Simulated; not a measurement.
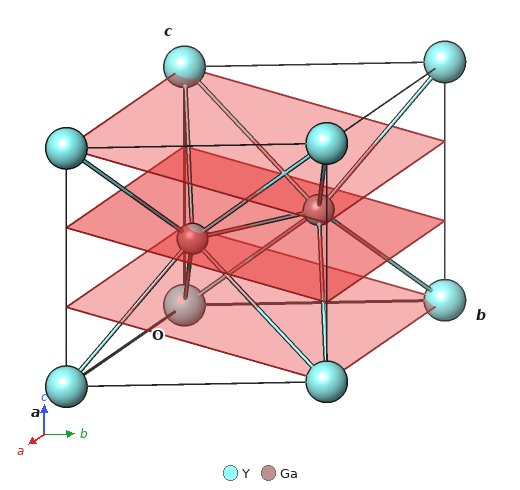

Every member of one family of equally spaced planes, hx + ky + lz = a whole number, that cuts the unit cell is shaded (one member passes through the origin O, touching the cell only at an edge or corner). Crystal: YGa2, a calculation's input that goes back to an entry of the Crystallography Open Database (an earlier step may have relaxed or displaced it). Geometry calculated from the standardised cell; symmetry tolerance 0.002 Å.

a = 4.217 Å, b = 4.217 Å, c = 4.116 Å, α = 90.00°, β = 90.00°, γ = 120.00°.

**Which (hkl) family is drawn?**

(0 1 3), in four indices (0 1 −1 3); the opposite sign names the same planes. The member next to the origin meets the axes a never, b at 1, c at 1/3.

**What is the spacing?**

d = 1.284 Å.

**Which atoms of the cell lie in these planes (within 0.03 Å)?**

The Y atom.

**The space group is No. 191, P6/mmm. How many reflections hkl are equivalent to this one (itself included), and does it occur?**

12 reflections are equivalent in the Laue class 6/mmm. The space group allows the reflection.

The PBE single point behind this (3 atoms in its input) took 17 s of wall time on one thread (processor not recorded). The program was a development build.
